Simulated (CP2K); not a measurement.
# CO2 (carbon dioxide) at GFN2-xTB

Aim: the vertical ionisation energy of CO2 (carbon dioxide) at GFN2-xTB, from 2 runs. 

The results are computed with CP2K 2026.2.

15 further runs of the same task are left out: 11 that didn't finish, 4 set aside as unsound or not needed.

**Experimental background.**

NIST CCCBDB quotes, for the gas: vertical ionisation energy 13.78 eV.

The results are compared with them further down.

## 1. The system as given

CO2 has 3 atoms, charge 0, and is taken as a singlet. As SMILES, `O=C=O`. The shape is that of a PBE0-D4/def2-TZVP optimisation.

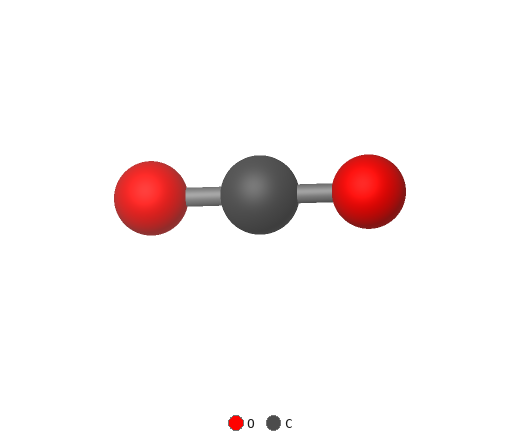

The structure, seen from a chosen angle (oxygen red, carbon dark grey).

## 2. The energy at GFN2-xTB

job.inp reads:

```
&FORCE_EVAL
   METHOD QS
   &DFT
      &QS
         METHOD XTB
         EPS_DEFAULT 1.0E-10
         &XTB
            GFN_TYPE TBLITE
            &TBLITE
               METHOD GFN2
            &END TBLITE
            CHECK_ATOMIC_CHARGES F
         &END XTB
      &END QS
      &POISSON
         PERIODIC NONE
         POISSON_SOLVER ANALYTIC
      &END POISSON
      &SCF
         SCF_GUESS ATOMIC
         EPS_SCF 1.0E-07
         MAX_SCF 150
         ADDED_MOS 8
         &DIAGONALIZATION
            ALGORITHM STANDARD
         &END DIAGONALIZATION
         &MIXING
            METHOD DIRECT_P_MIXING
            ALPHA 0.4
         &END MIXING
         &SMEAR ON
            METHOD FERMI_DIRAC
            ELECTRONIC_TEMPERATURE [K] 300
         &END SMEAR
      &END SCF
      &PRINT
         &MOMENTS
            PERIODIC F
            REFERENCE COM
            MAX_MOMENT 1
         &END MOMENTS
         &MO ON
            ENERGIES T
            OCCUPATION_NUMBERS T
            NDIGITS 6
            &EACH
               QS_SCF 0
            &END EACH
            ADD_LAST NUMERIC
         &END MO
         &HIRSHFELD OFF
         &END HIRSHFELD
      &END PRINT
   &END DFT
   &SUBSYS
      &CELL
         ABC 10.7 12.2 10.2
         PERIODIC NONE
      &END CELL
      &COORD
         O      0.371620    -1.091900     0.088230
         C      0.000120     0.000050     0.000070
         O     -0.371750     1.091850    -0.088290
      &END COORD
      &TOPOLOGY
         &CENTER_COORDINATES
         &END CENTER_COORDINATES
      &END TOPOLOGY
   &END SUBSYS
&END FORCE_EVAL
&GLOBAL
   PROJECT job
   RUN_TYPE ENERGY
   PRINT_LEVEL MEDIUM
&END GLOBAL
```

Command:

```
$ OMP_NUM_THREADS=1 cp2k.psmp -i job.inp -o job.out
```

Standard output:

```text
CP2K| version string:                                       CP2K version 2026.2
[...]
 GLOBAL| Method name                                                        CP2K
[...]
 GLOBAL| Run type                                                         ENERGY
[...]
                             - Atoms:                                          3
[...]
                             - Spherical basis functions:                     12
[...]
 Number of electrons:                                                         16
[...]
  *** SCF run converged in    12 steps ***
[...]
  Fermi energy:                                                -0.26849618273765
[...]
 TB_DIPOLE| Moment [Debye]          0.00039637       0.00020339       0.00021812
 TB_DIPOLE| Derivative [a.u.]       0.00000000       0.00000000       0.00000000
[...]
 ENERGY| Total FORCE_EVAL ( QS ) energy [hartree]            -10.307719023689035
[...]
```

It took 0.28 s on 1 thread of Arm Neoverse V1, shared host.

## 3. The doublet cation, same level

gas.inp reads:

```
&FORCE_EVAL
  METHOD QS
  &DFT
    CHARGE 1
    MULTIPLICITY 2
    SPIN_POLARIZED T
    &QS
      METHOD XTB
      EPS_DEFAULT 1.0E-10
      &XTB
        GFN_TYPE TBLITE
        &TBLITE
          METHOD GFN2
        &END
        CHECK_ATOMIC_CHARGES F
      &END
    &END
    &POISSON
      PERIODIC NONE
      POISSON_SOLVER ANALYTIC
    &END
    &SCF
      SCF_GUESS ATOMIC
      EPS_SCF 1.0E-07
      MAX_SCF 150
      ADDED_MOS 8
      &DIAGONALIZATION
        ALGORITHM STANDARD
      &END
      &MIXING
        METHOD DIRECT_P_MIXING
        ALPHA 0.4
      &END
      &SMEAR ON
        METHOD FERMI_DIRAC
        ELECTRONIC_TEMPERATURE [K] 300
        FIXED_MAGNETIC_MOMENT 1.0
      &END
    &END
    &PRINT
      &MOMENTS
        PERIODIC F
        REFERENCE COM
        MAX_MOMENT 1
      &END
      &MO ON
        ENERGIES T
        OCCUPATION_NUMBERS T
        NDIGITS 6
        &EACH
          QS_SCF 0
        &END
        ADD_LAST NUMERIC
      &END
      &HIRSHFELD OFF
      &END
    &END
  &END
  &SUBSYS
    &CELL
      ABC [angstrom] 10.7 12.2 10.2
      PERIODIC NONE
    &END
    &COORD
      O      0.371620    -1.091900     0.088230
      C      0.000120     0.000050     0.000070
      O     -0.371750     1.091850    -0.088290
    &END
    &TOPOLOGY
      &CENTER_COORDINATES
      &END
    &END
  &END
&END

&GLOBAL
  PROJECT_NAME gas
  RUN_TYPE ENERGY
  PRINT_LEVEL MEDIUM
&END
```

Command:

```
$ OMP_NUM_THREADS=1 cp2k.psmp gas.inp > gas.out
```

Standard output:

```text
CP2K| version string:                                       CP2K version 2026.2
[...]
 GLOBAL| Method name                                                        CP2K
[...]
 GLOBAL| Run type                                                         ENERGY
[...]
 *** WARNING in qs_environment.F:2191 :: More ADDED_MOs requested for beta ***
 *** spin than available.                                                  ***
[...]
                             - Atoms:                                          3
[...]
                             - Spherical basis functions:                     12
[...]
 Number of electrons:                                                          8
[...]
  *** SCF run converged in    17 steps ***
[...]
  Fermi energy:                                                -0.75255376419673
[...]
 TB_DIPOLE| Moment [Debye]          0.00021324       0.00009615       0.00011614
 TB_DIPOLE| Derivative [a.u.]       0.00000000       0.00000000       0.00000000
[...]
 ENERGY| Total FORCE_EVAL ( QS ) energy [hartree]             -9.600517016674594
[...]
```

Run time: 0.32 s. Hardware: 1 thread of Arm Neoverse V1, shared host.

## 4. What came out

Level: GFN2-xTB.

| quantity | value |
| --- | --- |
| singlet CO2: total energy | -10.30772 Eh |
| singlet CO2: dipole moment (from atomic charges alone) | 0.00 D |
| singlet CO2: HOMO energy | -14.53 eV |
| singlet CO2: LUMO energy | -6.39 eV |
| singlet CO2: HOMO–LUMO gap | 8.14 eV |
| singlet CO2: dispersion energy | -1.80 kJ/mol |
| doublet cation: total energy | -9.60052 Eh |
| doublet cation: HOMO energy (highest over α and β) | -23.98 eV |
| doublet cation: LUMO energy (lowest over α and β) | -23.98 eV |
| doublet cation: dispersion energy | -1.35 kJ/mol |
| vertical ionisation energy (to the doublet cation) | 19.244 eV |

**Reading.** The vertical ionisation energy comes to 19.24 eV (1857 kJ/mol). The measured vertical value is 13.78 eV (NIST CCCBDB): this level is 5.46 eV (40 %) too high. No empirical shift is applied, and without it xTB methods put this difference several eV too high.
